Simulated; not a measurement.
Consider NaFeO2, space group R-3m.

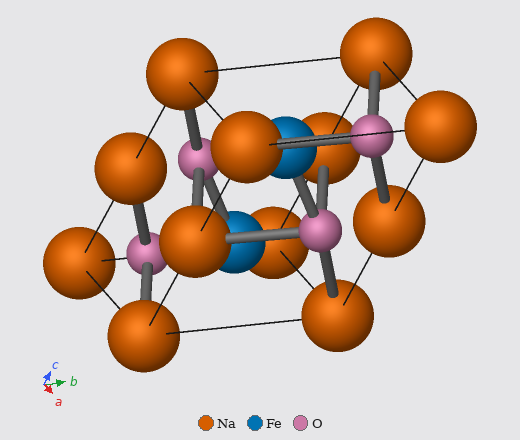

The structure (sodium orange, iron blue, oxygen pink). Bonds to atoms that aren't drawn are left out. Some periodic images of atoms are drawn too.

```
Na Fe O
1.0
     1.50937    0.87143    5.31136
    -1.50937    0.87143    5.31136
     0.00000   -3.48574   10.62271
Na Fe O
2 2 4
Direct
  0.00000 0.00000 0.00000
  0.00000 0.00000 0.50000
  0.50000 0.50000 0.25000
  0.50000 0.50000 0.75000
  0.77800 0.77800 0.38900
  0.77800 0.77800 0.88900
  0.22200 0.22200 0.11100
  0.22200 0.22200 0.61100
```

Level of theory: LDA with U = 3.6 eV on Fe d; plane-wave spin-polarised DFT, collinear, default PAW files, self-consistent single point. Settings: cutoff 420 eV, 10×10×5 k-mesh, Fermi-Dirac occupations, smearing width 0.02 eV, search for lower states off, initial order antiferro q=(0,0,1/2) +-, supercell matrix ([1, 0, 0], [0, 1, 0], [0, 0, 2]), start orbitals matrices of the lowest run so far, starting moments 0 0 4 -4 0 0 0 0 μB. Functional: LDA with U = 3.6 eV on Fe d. The cell is a database entry; whether it is the phase that this substance takes at low temperature was not checked, so the results belong to this structure alone. The program's own search for lower states was off in the run that this rests on.

The database entry behind the starting cell differs from later determinations by our own check (an axis about 1.0 % short against later determinations), so it need not match the best structure at ambient conditions.

Q: What does the calculation give for the site moment?

Opposed moments of equal size cancel, so the cell has no net moment. Symmetry leaves 3 kinds of site among the 8 atoms, and equivalent atoms carry values of equal size. Of the site moment by atom, the largest in size is 3.74 μB, on Fe3.

Site moment by atom:

```
atom  site moment (μB)
 Na1              0.00
 Na2              0.00
 Fe3              3.74
 Fe4             -3.74
  O5              0.08
  O6             -0.08
  O7              0.08
  O8             -0.08
```

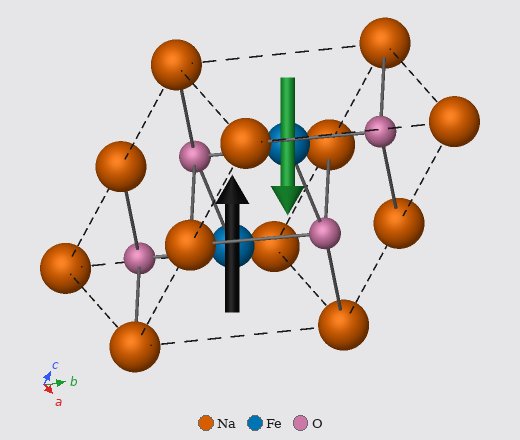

Site moment as arrows, the longest 3.74 μB. Up and down stand for the sign. Arrows give size and sign along the axis of quantisation, drawn up and down the page. The two directions have two colours.

Measured cost: 82 s on 2 threads of Arm Neoverse V1, shared host (SCF, LDA+U, spin-polarised, NaFeO2, 8 atoms, k-mesh 10×10×5, cutoff 420 eV).

[Logs and program files are shortened in this print: banners, set-up blocks, solver, clock and traceback lines can be left out without a mark of their own.]

[Logs are printed without paths, hosts, clocks, repeated set-up lines and the standing remarks that a program may print on its own settings, such as how far it seeks lower states.]

[Hosts, paths, dates, database ids (printed as entryN), source tags and the programs' standing remarks are cut or masked in the printed files.]

[Where a cell is said to come from a database of computed structures, the database is the Materials Project.]
